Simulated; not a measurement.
# O vacancy in SiO₂: how the atoms around it move

An O vacancy in SiO₂, a crystal with space group P3₁21: charge state −1, in a supercell of 35 atoms whose total spin moment was set to 1 μB. The atoms were relaxed with PBEsol.

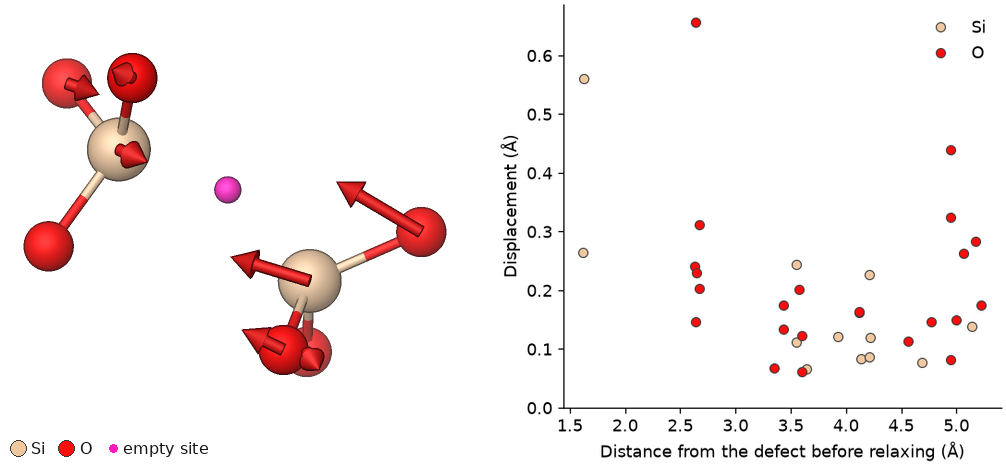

Left: the surroundings of the defect before relaxing, with arrows 2 times as long as the displacements. Right: how far each atom moves.

The nearest neighbours of the empty site are two Si. Their distance from it shrinks from 1.62 to 1.33 Å on average. They don't all do so alike: afterwards they lie between 1.18 and 1.49 Å away. The largest displacement is 0.66 Å; beyond 3.7 Å, half the shortest distance between a defect and its periodic image, no atom moves by more than 0.44 Å.

The run (relaxation of atoms, PBEsol, spin-polarised, Si12O23, 35 atoms, charge -1, k-mesh 1×1×1, cutoff 420 eV) took 58 s on 4 threads of Arm Neoverse V2, shared host.
